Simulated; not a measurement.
# F on a Ta(100) slab cut from the Fm-3m phase: an adsorbate moved over the surface, part 4 of 4

Aim: map the energy of F on a Ta(100) slab cut from the Fm-3m phase (12 atoms of substrate and one adsorbate in a 2 × 2 cell) over two coordinates, and find its wells, ridges and stiffness.

DFT PBE, scalar-relativistic, plane waves, PAW. Earlier steps stand in the parts before.

**10. Point (3/6, 3/6) of the map's two axes**

File input.yaml:

```yaml
crystal:
  lattice:
    - [5.9723607034, 0.0, 0.0]
    - [0.0, 5.9723607034, 0.0]
    - [0.0, 0.0, 19.6753827645]
  atoms:
    - { symbol: Ta, position: [0.25, 0.25, 0.2032997298] }
    - { symbol: Ta, position: [0.25, 0.75, 0.2032997298] }
    - { symbol: Ta, position: [0.75, 0.25, 0.2032997298] }
    - { symbol: Ta, position: [0.75, 0.75, 0.2032997298] }
    - { symbol: Ta, position: [0.0, 0.0, 0.3094166862] }
    - { symbol: Ta, position: [0.0, 0.5, 0.3094166862] }
    - { symbol: Ta, position: [0.5, 0.0, 0.3094166862] }
    - { symbol: Ta, position: [0.5, 0.5, 0.3094166862] }
    - { symbol: Ta, position: [0.25, 0.25, 0.4155132768] }
    - { symbol: Ta, position: [0.25, 0.75, 0.4155132768] }
    - { symbol: Ta, position: [0.75, 0.25, 0.4155132768] }
    - { symbol: Ta, position: [0.75, 0.75, 0.4155132768] }
    - { symbol: F, position: [0.5, 0.5, 0.4582319386] }
basis:
  ecutwfc: 420
kpoints:
  mp_grid: { grid: [5, 5, 1] }
hamiltonian:
  xc: pbe
  pseudopotentials: { kind: paw, paw: { folder: soft_1 } }
scf:
  occupations: { method: gaussian, width: 0.1 }
output:
  forces: true
  eigenvalues: true
relax:
  adjacent_minimum: "off"
  f_tol: 0.025
  max_steps: 16
  constraints:
    - { sites: [0, 1, 2, 3, 4, 5, 6, 7, 8, 9, 10, 11] }
    - { sites: [12], fix: xy }
efield:
  axis: 3
  dipole_correction: true
  ramp_width: 0.04
```

Started as:

```
dft run input.yaml --threads 4 --pin off --max-ram 12288MiB --backend cpu --events-out ev --progress --plain --runs-dir out
```

Standard output:

```text
Warning: RAYON_NUM_THREADS=4 ignored (pool sized by the plan → 4); use --threads N
Engine: dft, aarch64-unknown-linux-gnu
Pseudopotentials: kind: paw
Pseudopotential: Ta, paw, valence charge 13, recommended cutoff 420 eV (normal), <dir>
Pseudopotential: F, paw, valence charge 7, recommended cutoff 420 eV (normal), <dir>
Functional definition: PBE
  parameter kappa = 0.804
  parameter beta = 0.06672455060314922
  exchange = pbe_x(kappa = kappa, mu = beta*pi^2/3)
  correlation = pbe_c(beta = beta)
Crystal: 13 atoms, lattice volume = 701.803 Å³
Basis set: ecut = 420 eV, 13665 PW (Γ), exchange–correlation on 80×80×270 points (8 copies of the dense FFT grid, shifted against one another)
Bands: 98, of which v1, the nominal top of the filled ones, is band 82 counted from 1 (81 counted from 0)
Symmetry: 8 space group operations
Space group: P4mm (ITA 99), of the structure as read, at distance tolerance 8.9e-5 Å
k-points: 6 of 25
Non-local potential: Ta, projectors of the file, l = 0: 3, l = 1: 2, l = 2: 2, l = 3: 1
Non-local potential: F, projectors of the file, l = 0: 2, l = 1: 2, l = 2: 1
PAW form: soft (Blöchl's): semilocal exchange-correlation on the pseudo side does not see the compensation charge
PAW one-centre angular grid: Ta, 590 points (default); XC on 64 Gauss nodes
PAW one-centre angular grid: F, 110 points (default); XC on 64 Gauss nodes
Initial density: superposition of atomic densities (neutral atoms: chi_scale 0, normalization atom)
Initial wavefunctions: pseudopotential atomic-orbital guess
Functional: x = pbe(κ = 0.804, μ = 0.2195149727645171), c = pbe(β = 0.06672455060314922)
SCF iter   1: F=—  HF=-120003.826771 eV  |F-HF|=—  |Δ(HF+E_count)|=         —  Δρ=4.23e-2  dr2=1.00e2  ethr=3.10e-3  p=-0.000 e·Å  D=-3.69e-7 V/Å  ΔV_dip=0.00 eV  dr2_dipole=3.63e-2  V_vac-E_F(+/−)=6.47/6.47 eV  ⟨swp⟩=9.5  Hψ=2857  notcnv=0
efield: sawtooth ramp at fractional position 0.8108 (placed from the atoms, in the widest stretch of the axis that holds none; the zero of the levels goes with the place), width 0.0400; the density the first Hamiltonian is built on has a dipole p = -0.000 e·Å; the dipole correction subtracts the counter field D = -3.69e-7 V/Å, which shifts the + side's vacuum level by +0.00 eV against the − side's; the planar-averaged density in the ramp window peaks in size at 3.9e-6 e/Å³
preconditioner: auto → LDOS  [metal: Δε(μ)=0.070 eV  Ē_g=4.304 eV  σ=0.100 eV  W_gap=0.36  n_scr=104 (ndim 8)  ℏωp=11.3 eV  f_vac=0.559  D(μ)=16.62/eV (n_scr^D=92)  β→1.0]
SCF iter   2: F=—  HF=-119996.237320 eV  |F-HF|=—  |Δ(HF+E_count)|=    7.59e0  Δρ=2.88e-2  dr2=2.72e1  ethr=3.10e-3  p=0.185 e·Å  D=4.77e-2 V/Å  ΔV_dip=-0.94 eV  dr2_dipole=4.35e-1  V_vac-E_F(+/−)=2.80/3.74 eV  ⟨swp⟩=5.0  Hψ=1538  notcnv=0  defer=26
SCF iter   3: F=—  HF=-119994.030699 eV  |F-HF|=—  |Δ(HF+E_count)|=    2.21e0  Δρ=6.54e-3  dr2=5.44e-1  ethr=3.10e-3  p=0.080 e·Å  D=2.06e-2 V/Å  ΔV_dip=-0.41 eV  dr2_dipole=6.11e-3  V_vac-E_F(+/−)=4.39/4.79 eV  ⟨swp⟩=4.0  Hψ=1280  notcnv=0  defer=35
SCF iter   4: F=—  HF=-119993.923604 eV  |F-HF|=—  |Δ(HF+E_count)|=   1.07e-1  Δρ=2.11e-3  dr2=4.14e-2  ethr=3.34e-4  p=0.083 e·Å  D=2.15e-2 V/Å  ΔV_dip=-0.42 eV  dr2_dipole=6.19e-3  V_vac-E_F(+/−)=4.20/4.62 eV  ⟨swp⟩=2.5  Hψ=1055  notcnv=0  defer=35
SCF iter   5: F=—  HF=-119993.929628 eV  |F-HF|=—  |Δ(HF+E_count)|=   6.02e-3  Δρ=5.39e-4  dr2=3.99e-3  ethr=2.54e-5  p=0.081 e·Å  D=2.09e-2 V/Å  ΔV_dip=-0.41 eV  dr2_dipole=3.04e-4  V_vac-E_F(+/−)=4.14/4.55 eV  ⟨swp⟩=2.2  Hψ=750  notcnv=0  defer=35
SCF iter   6: F=—  HF=-119993.930051 eV  |F-HF|=—  |Δ(HF+E_count)|=   4.23e-4  Δρ=1.60e-4  dr2=4.63e-4  ethr=2.45e-6  p=0.080 e·Å  D=2.05e-2 V/Å  ΔV_dip=-0.40 eV  dr2_dipole=6.25e-5  V_vac-E_F(+/−)=4.15/4.55 eV  ⟨swp⟩=2.5  Hψ=1057  notcnv=0  defer=35
SCF iter   7: F=—  HF=-119993.930045 eV  |F-HF|=—  |Δ(HF+E_count)|=   5.69e-6  Δρ=5.34e-5  dr2=3.32e-5  ethr=2.84e-7  p=0.078 e·Å  D=2.02e-2 V/Å  ΔV_dip=-0.40 eV  dr2_dipole=7.44e-8  V_vac-E_F(+/−)=4.15/4.55 eV  ⟨swp⟩=2.3  Hψ=913  notcnv=0  defer=35
SCF iter   8: F=-119993.930055 eV  HF=-119993.930054 eV  |F-HF|=1.29e-6  |Δ(HF+E_count)|=   8.10e-6  Δρ=2.12e-5  dr2=4.28e-6  ethr=9.59e-9  p=0.078 e·Å  D=2.02e-2 V/Å  ΔV_dip=-0.40 eV  dr2_dipole=8.76e-8  V_vac-E_F(+/−)=4.15/4.55 eV  ⟨swp⟩=18.8  Hψ=3100  notcnv=0
SCF 1 converged in 8 iterations: F = -119993.930055 eV  dr2 = 4.28e-6
relax step   1: F+E_penalty+E_count = -119993.93005480 eV  Δ(F+E_penalty+E_count) = +0.000e0 eV  max|allowed force component| = 2.035e0 eV/Å  Δτ_max = 0.0000 Å  (8 SCF iters, dr2 threshold 1.56e-5 eV, accepted)
[... 11 lines left out ...]
relax step   2: F+E_penalty+E_count = -119994.25842177 eV  Δ(F+E_penalty+E_count) = -3.284e-1 eV  max|allowed force component| = 1.295e0 eV/Å  Δτ_max = 0.1950 Å  (5 SCF iters, dr2 threshold 1.00e-4 eV, accepted)
[... 8 lines left out ...]
relax step   3: F+E_penalty+E_count = -119994.42531162 eV  Δ(F+E_penalty+E_count) = -1.669e-1 eV  max|allowed force component| = 4.131e-1 eV/Å  Δτ_max = 0.1950 Å  (5 SCF iters, dr2 threshold 1.00e-4 eV, accepted)
[... 8 lines left out ...]
relax step   4: F+E_penalty+E_count = -119994.44348711 eV  Δ(F+E_penalty+E_count) = -1.818e-2 eV  max|allowed force component| = 5.838e-2 eV/Å  Δτ_max = 0.1037 Å  (5 SCF iters, dr2 threshold 1.74e-5 eV, accepted)
[... 8 lines left out ...]
relax step   5: F+E_penalty+E_count = -119994.44387156 eV  Δ(F+E_penalty+E_count) = -3.844e-4 eV  max|allowed force component| = 3.088e-3 eV/Å  Δτ_max = 0.0138 Å  (5 SCF iters, accepted)
SCF converged after 5 iterations
Free energy (F): -119994.443872 eV
Harris-Foulkes:  -119994.443872 eV  (|F-HF|=1.38e-8)
Internal energy: -119994.362990 eV  (E = F + TS)
E sigma→0 (E₀):  -119994.403431 eV
Entropy (-TS):   -0.080881 eV (-6.222 meV/atom)
Fermi energy:    3.126475 eV
Dipole field:    D = 0.006721 V/Å  (p = 0.026068 e·Å, saw-weighted, corrected)
Work function:   Φ+ = 4.4438 eV   Φ− = 4.5761 eV
Levels:          The Fermi level and band energies are counted from a zero that moves with the ramp; work functions are not
--- Per-component energies (eV) ---
  E_band       = -3830.849266
  E_kinetic    = 4871.384605
  E_local      = -108181.396629  (includes V_loc(G=0)·N_el)
  E_nonlocal   = -46.834893
  E_hartree    = 51849.500941
  E_xc         = -3906.336793
  E_vxc        = -2868.090203  (∫ρ·V_xc dr)
  E_paw        = -99856.886954  (= ΣΔE_a)
  E_vpaw       = -1305.229410  (= ΣTr[D̂ρ^β])
  E_aug_tail   = 0.001777  (compensation charges beyond the density's cutoff)
  E_efield     = 0.000088  (sawtooth field / dipole correction)
  E_vefield    = 0.300177  (∫n·V_field dr)
  E_ewald      = 35276.204869
  E_smearing   = -0.080881  (= −TS)
  E_closure    = 0.000000  (closes the sum)
  Σ components = -119994.443872   (vs F -119994.443872, Δ=0.00e0)
--- Forces (eV/Å), atoms counted from 1 ---
  atom   1  Ta    -0.03202826    -0.03202826    -0.02677494
  atom   2  Ta    -0.03202826     0.03202826    -0.02677494
  atom   3  Ta     0.03202826    -0.03202826    -0.02677494
  atom   4  Ta     0.03202826     0.03202826    -0.02677494
  atom   5  Ta     0.00000000     0.00000000    -0.16488887
  atom   6  Ta     0.00000000     0.00000000     0.05406311
  atom   7  Ta     0.00000000     0.00000000     0.05406311
  atom   8  Ta     0.00000000     0.00000000    -0.75768916
  atom   9  Ta    -0.14146046    -0.14146046     0.22961630
  atom  10  Ta    -0.14146046     0.14146046     0.22961630
  atom  11  Ta     0.14146046    -0.14146046     0.22961630
  atom  12  Ta     0.14146046     0.14146046     0.22961630
  atom  13  F     -0.00000000     0.00000000     0.00308772
  max |Σ_I F_I| component: 1.35e-6 eV/Å
--- Band table (eV; the first three rows and the last of 6) ---
  k-point 0: bands = ["-65.0907", "-65.0593", "-65.0593", "-65.0311", "-64.9600", "-64.9273", "-64.9273", "-64.8991", "-64.7412", "-64.7351", "-64.6752", "-64.6617", "-31.9158", "-31.8380", "-31.8378", "-31.8378", "-31.7979", "-31.7979", "-31.7789", "-31.6873", "-31.6828", "-31.6320", "-31.6320", "-31.5652", "-31.5475", "-31.5188", "-31.5188", "-31.3954", "-31.3115", "-31.3115", "-31.2711", "-31.2711", "-31.2282", "-31.2055", "-31.2055", "-31.1600", "-31.1480", "-31.1480", "-31.0935", "-31.0735", "-31.0650", "-31.0391", "-30.9839", "-30.9572", "-30.9281", "-30.9281", "-30.8994", "-30.8994", "-21.6854", "-4.4277", "-3.8272", "-3.8272", "-3.4693", "-2.0016", "-1.2718", "-1.2703", "-1.1807", "-0.8925", "-0.8385", "-0.8385", "-0.4218", "-0.1220", "0.1173", "0.1173", "0.3156", "0.3156", "0.6312", "1.0737", "1.7297", "1.8594", "2.1913", "2.1913", "2.2560", "2.2560", "2.4235", "2.5540", "2.5859", "2.7691", "2.8556", "2.8556", "2.8817", "2.9570", "3.3523", "3.5214", "3.5217", "3.6477", "3.6477", "3.7725", "3.8429", "3.8429", "4.5912", "4.7136", "4.7373", "4.7373", "5.2082", "5.2432", "5.2432", "5.4208"]
[... 3 lines left out ...]
--- Relaxed structure (5 steps of the walk, 5 accepted, 0 SCFs on fresh bases) ---
  F+E_penalty+E_count = -119994.44387156 eV   max|allowed force component| = 3.088e-3 eV/Å
  atoms:
    - { symbol: Ta, position: [0.25, 0.25, 0.2032997298] }
    - { symbol: Ta, position: [0.25, 0.75, 0.2032997298] }
    - { symbol: Ta, position: [0.75, 0.25, 0.2032997298] }
    - { symbol: Ta, position: [0.75, 0.75, 0.2032997298] }
    - { symbol: Ta, position: [0.0, 0.0, 0.3094166862] }
    - { symbol: Ta, position: [0.0, 0.5, 0.3094166862] }
    - { symbol: Ta, position: [0.5, 0.0, 0.3094166862] }
    - { symbol: Ta, position: [0.5, 0.5, 0.3094166862] }
    - { symbol: Ta, position: [0.25, 0.25, 0.41551327679999994] }
    - { symbol: Ta, position: [0.25, 0.75, 0.41551327679999994] }
    - { symbol: Ta, position: [0.75, 0.25, 0.41551327679999994] }
    - { symbol: Ta, position: [0.75, 0.75, 0.41551327679999994] }
    - { symbol: F, position: [0.5, 0.5, 0.4826238558962028] }
```

Wall time 60 s (4 threads of Arm Neoverse V1, shared host); peak memory 1.6 GiB.

Relaxation path:

| step | energy from step 1 (eV/cell) | largest force component (eV/Å) |
| --- | --- | --- |
| 1 | 0.0000 | 2.0346 |
| 2 | -0.3284 | 1.2952 |
| 3 | -0.4953 | 0.4131 |
| 4 | -0.5134 | 0.0584 |
| 5 | -0.5138 | 0.0031 |

Step 1 is the start.

This gives work function 4.44 eV (top face), 4.58 eV (bottom face); dipole along +c 0.026 e·Å per cell.

**11. All points together**

10 points were computed, 26 more follow by symmetry. Energies in eV, from the lowest computed point:

| position of F13 along the second surface vector, from above Ta9 ↓, position of F13 along the first surface vector, from above Ta9 → | 0/6 | 1/6 | 2/6 | 3/6 | 4/6 | 5/6 |
| --- | --- | --- | --- | --- | --- | --- |
| 5/6 | 0.275 | 0.280 | 0.230 | 0.134 | 0.230 | 0.280 |
| 4/6 | 0.169 | 0.230 | 0.353 | 0.415 | 0.353 | 0.230 |
| 3/6 | 0.000 | 0.134 | 0.415 | 0.559 | 0.415 | 0.134 |
| 2/6 | 0.169 | 0.230 | 0.353 | 0.415 | 0.353 | 0.230 |
| 1/6 | 0.275 | 0.280 | 0.230 | 0.134 | 0.230 | 0.280 |
| 0/6 | 0.286 | 0.275 | 0.169 | 0.000 | 0.169 | 0.275 |

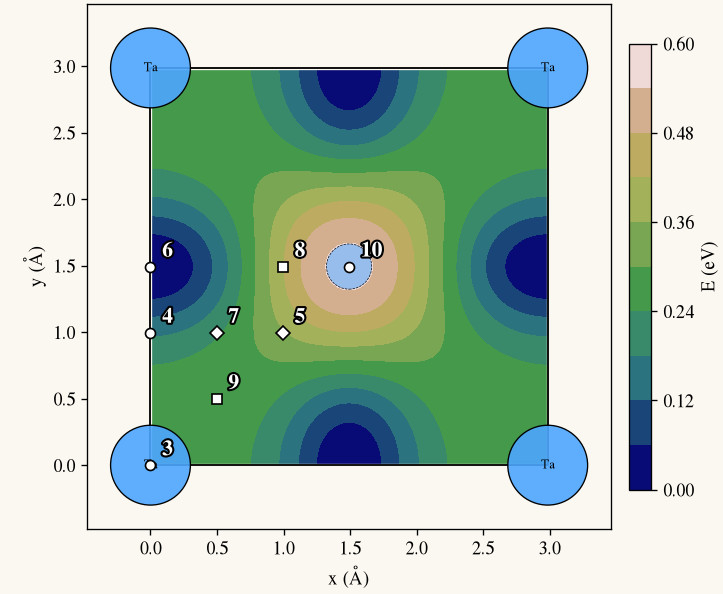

The map; numbers mark the steps of this session that print a point's run. Drawn: filled contours, labelled circles for the atoms of the top layer and small dashed ones for the second layer, the outline of one cell of the plane. Between grid points the surface is interpolated.

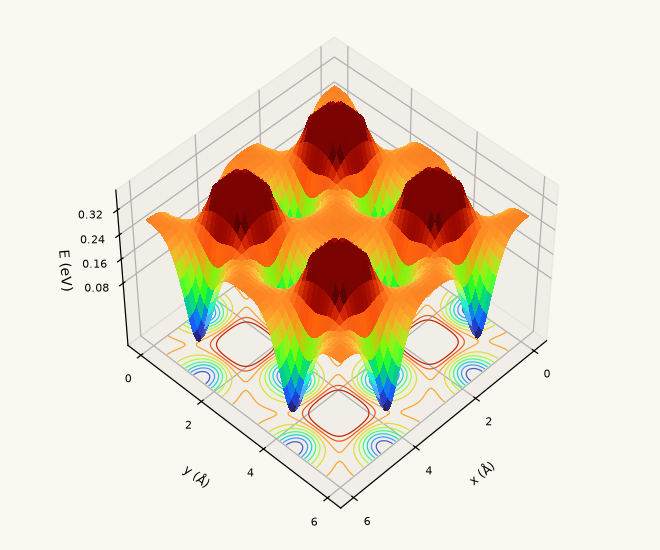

The same map in relief. The picture shows a relief with its contours projected below, the highest walls cut off. Between grid points the surface is interpolated.

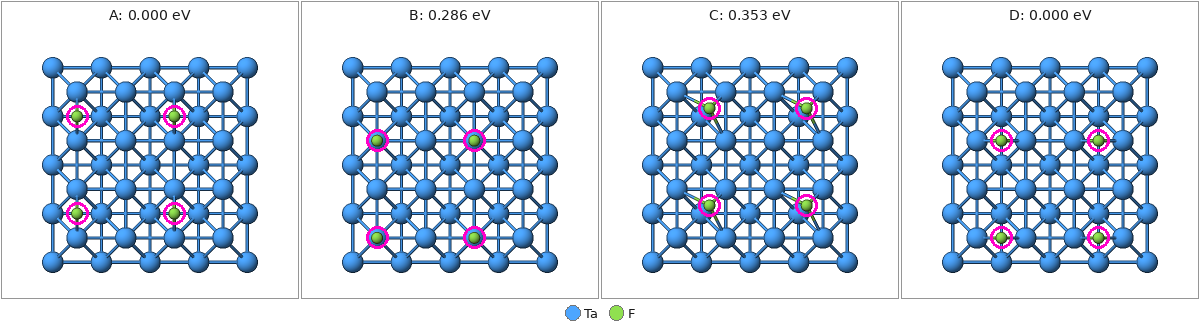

Structures on the grid, at one scale: A at (0/6, 3/6) of the map's two axes; B at (0/6, 0/6) of the map's two axes; C at (4/6, 4/6) of the map's two axes; D at (3/6, 0/6) of the map's two axes. Rings mark the moved atoms.

The height above the surface (Å) at each point:

```tsv
position of F13 along the second surface vector, from above Ta9 ↓, position of F13 along the first surface vector, from above Ta9 →	0/6	1/6	2/6	3/6	4/6	5/6
5/6	1.86	1.81	1.65	1.50	1.65	1.81
4/6	1.70	1.65	1.51	1.40	1.51	1.65
3/6	1.54	1.50	1.40	1.32	1.40	1.50
2/6	1.70	1.65	1.51	1.40	1.51	1.65
1/6	1.86	1.81	1.65	1.50	1.65	1.81
0/6	1.92	1.86	1.70	1.54	1.70	1.86
```

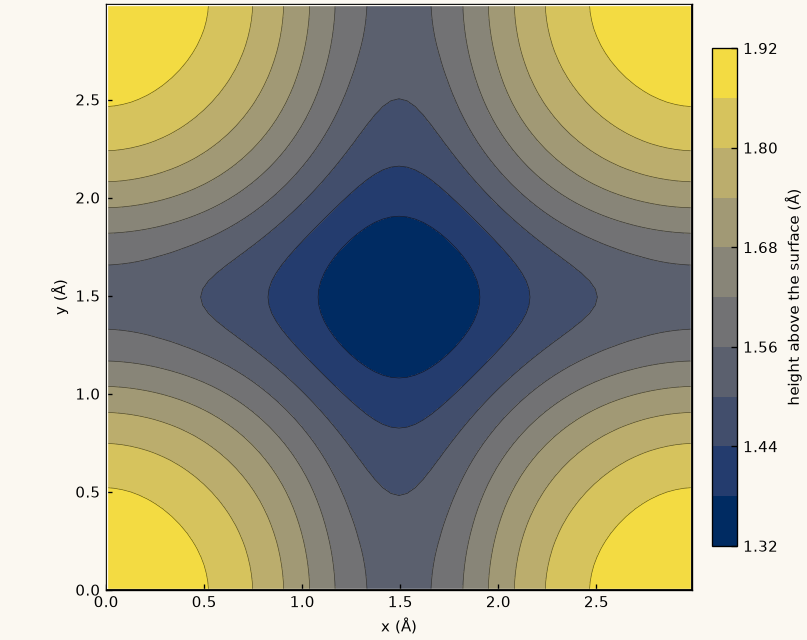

The height above the surface over the grid. In the figure: filled contours, the outline of one cell of the plane. Between grid points the surface is interpolated.

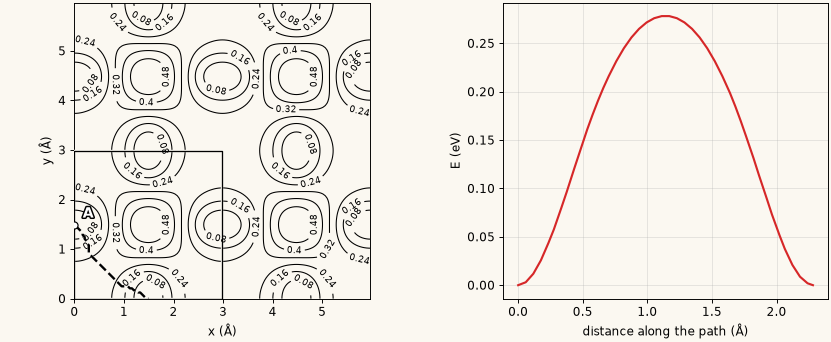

The easiest path on the interpolated surface, from A. Drawn: contour lines labelled in eV, a line along the lowest path, the outline of one cell of the 2 × 2 shown, the energy along the path at the right. Between grid points the surface is interpolated.

**12. Results**

The summary covers parts 1 to 4.

| quantity | value |
| --- | --- |
| lowest point | a bridge site between two Ta atoms, (0/6, 3/6) of the map's two axes |
| highest computed point | (3/6, 3/6) of the map's two axes, 0.559 eV above the lowest |
| height above the surface (Å) | 1.32 at (3/6, 3/6) of the map's two axes to 1.92 at (0/6, 0/6) of the map's two axes; 1.54 at the lowest point |
| time for all points | 10 min on 4 threads, shared host |

The lowest computed point is at a bridge site between two Ta atoms, (0/6, 3/6) of the map's two axes; the map holds 2 wells of about this depth. The grid shows no well of another kind. The highest computed point, a fourfold hollow over a second-layer Ta atom, (3/6, 3/6) of the map's two axes, lies 0.559 eV above the lowest. On the interpolated surface the easiest way out of the lowest well to a well of the same energy at a bridge site between two Ta atoms, (3/6, 0/6) of the map's two axes passes a barrier of about 0.28 eV. The runs have no spin polarisation, so an open-shell adsorbate far from the surface lies too high. The runs treat Ta without spin-orbit coupling. Spin polarisation is off in the runs that give these values; a magnetic solution could lie lower.
